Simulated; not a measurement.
# Native defects in NaF

Native defects in NaF (Fm3̄m): an F vacancy (V_F); a Na interstitial (Na_i), placed in a void with 8 neighbours; a Na vacancy (V_Na). All were run with PBEsol. Each line is the lowest formation energy of one defect, its slope the charge, its dots the transition levels.

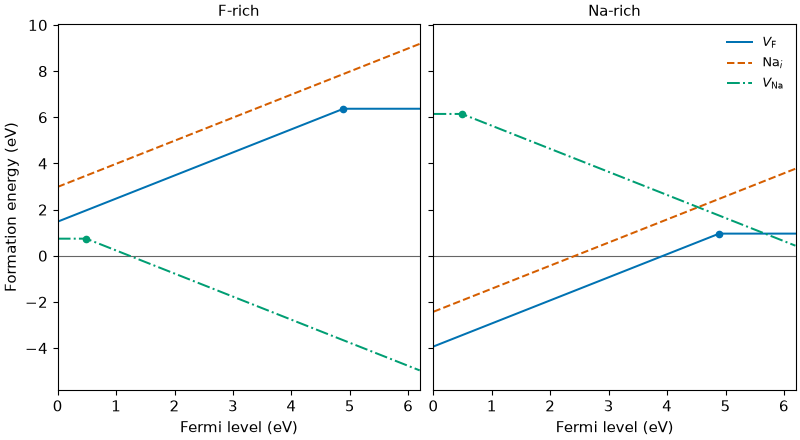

Under F-rich conditions the cheapest of these three at the valence edge is V_Na (0, 0.74 eV), and it stays so at the conduction edge (−1, −4.97 eV). Under Na-rich conditions the cheapest of these three at the valence edge is V_F (+1, −3.93 eV) and at the conduction edge V_Na (−1, 0.43 eV). Antisites weren't run.

| defect | charge states | transition levels above the valence edge (eV) |
| --- | --- | --- |
| V_F | +1 to 0 | +1/0 at 4.89 |
| Na_i | +1 to 0 | none, +1 throughout |
| V_Na | 0 to −1 | 0/−1 at 0.49 |

Charged states carry finite-size corrections of up to 0.68 eV. Where a line runs below zero the crystal would take up the defect until the Fermi level has moved. PBEsol gives a gap of 6.20 eV, probably less than the measured one, and it can misplace deep levels by an eV or more. Each limit is set by that element alone; where another compound of these elements is stable, the true range is narrower.

Values given without a source come from calculations.

Wall times in the study that this comes from, which may hold more runs than are used here, on shared hosts:

| run | level | formula | atoms | charge | k-mesh | cutoff | hardware | runs | wall time |
| --- | --- | --- | --- | --- | --- | --- | --- | --- | --- |
| relaxation of atoms | PBEsol | Na27F26 | 53 | -1 to +1 | 1×1×1 | 420 eV | 4 threads of Arm Neoverse V1 | 2 | 32 s each |
| relaxation of atoms | PBEsol, spin-polarised | Na27F26 | 53 | 0 | 1×1×1 | 420 eV | 4 threads of Arm Neoverse V1 | 1 | 65 s |
| SCF and bands | PBEsol | NaF | 2 | 0 | 3×3×3 to 6×6×6 | 420 eV | 4 threads of Arm Neoverse V1 | 2 | 0.58 to 0.67 s each |
| SCF, from a saved state | PBEsol | Na27F26 | 53 | -1 to +1 | 2×2×2 | 420 eV | 4 threads of Arm Neoverse V1 | 2 | 49 to 54 s each |
| SCF, from a saved state | PBEsol, spin-polarised | Na27F26 | 53 | 0 | 2×2×2 | 420 eV | 4 threads of Arm Neoverse V1 | 2 | 1.9 to 2.1 min each |
| SCF and fields at the nuclei, from a saved state | PBEsol, spin-polarised | Na27F26 | 53 | 0 | 2×2×2 | 420 eV | 4 threads of Arm Neoverse V1 | 1 | 2.1 min |
| place-levels (post-processing) | PBEsol | Na27F26 | 53 | 0 | – | – | 4 threads of Arm Neoverse V1 | 1 | 0.34 s |
| relaxation of atoms | PBEsol | Na28F27 | 55 | -1 to +1 | 1×1×1 | 420 eV | 4 threads of Arm Neoverse N1 | 2 | 65 to 66 s each |
| relaxation of atoms | PBEsol, spin-polarised | Na28F27 | 55 | 0 | 1×1×1 | 420 eV | 4 threads of Arm Neoverse N1 | 1 | 2.2 min |
| SCF and bands | PBEsol | NaF | 2 | 0 | 3×3×3 to 6×6×6 | 420 eV | 4 threads of Arm Neoverse N1 | 2 | 0.79 to 0.92 s each |
| SCF, from a saved state | PBEsol | Na28F27 | 55 | -1 to +1 | 2×2×2 | 420 eV | 4 threads of Arm Neoverse N1 | 2 | 79 to 87 s each |
| SCF, from a saved state | PBEsol, spin-polarised | Na28F27 | 55 | 0 | 2×2×2 | 420 eV | 4 threads of Arm Neoverse N1 | 2 | 3.3 min each |
| SCF and fields at the nuclei, from a saved state | PBEsol, spin-polarised | Na28F27 | 55 | 0 | 2×2×2 | 420 eV | 4 threads of Arm Neoverse N1 | 1 | 2.9 min |
| place-levels (post-processing) | PBEsol | Na28F27 | 55 | 0 | – | – | 4 threads of Arm Neoverse N1 | 1 | 0.47 s |
| relaxation of atoms | PBEsol | Na26F27 | 53 | -1 | 1×1×1 | 420 eV | 4 threads of Arm Neoverse V2 | 1 | 15 s |
| relaxation of atoms | PBEsol, spin-polarised | Na26F27 | 53 | 0 | 1×1×1 | 420 eV | 4 threads of Arm Neoverse V2 | 1 | 61 s |
| SCF | PBEsol | NaF | 2 | 0 | 3×3×3 | 420 eV | 4 threads of Arm Neoverse V2 | 1 | 0.2 s |
| SCF, from a saved state | PBEsol | Na26F27 | 53 | -1 | 1×1×1 | 420 eV | 4 threads of Arm Neoverse V2 | 1 | 3 s |
| SCF, from a saved state | PBEsol, spin-polarised | Na26F27 | 53 | 0 | 1×1×1 | 420 eV | 4 threads of Arm Neoverse V2 | 1 | 19 s |
| SCF and fields at the nuclei, from a saved state | PBEsol, spin-polarised | Na26F27 | 53 | 0 | 1×1×1 | 420 eV | 4 threads of Arm Neoverse V2 | 1 | 11 s |
| SCF and bands | PBEsol | NaF | 2 | 0 | 3×3×3 | 420 eV | 4 threads of Arm Neoverse V2 | 1 | 0.38 s |
| place-levels (post-processing) | PBEsol | Na26F27 | 53 | 0 | – | – | 4 threads of Arm Neoverse V2 | 1 | 0.15 s |

Each time is that of one step. Some steps read the files of earlier runs, which need not all be listed here.
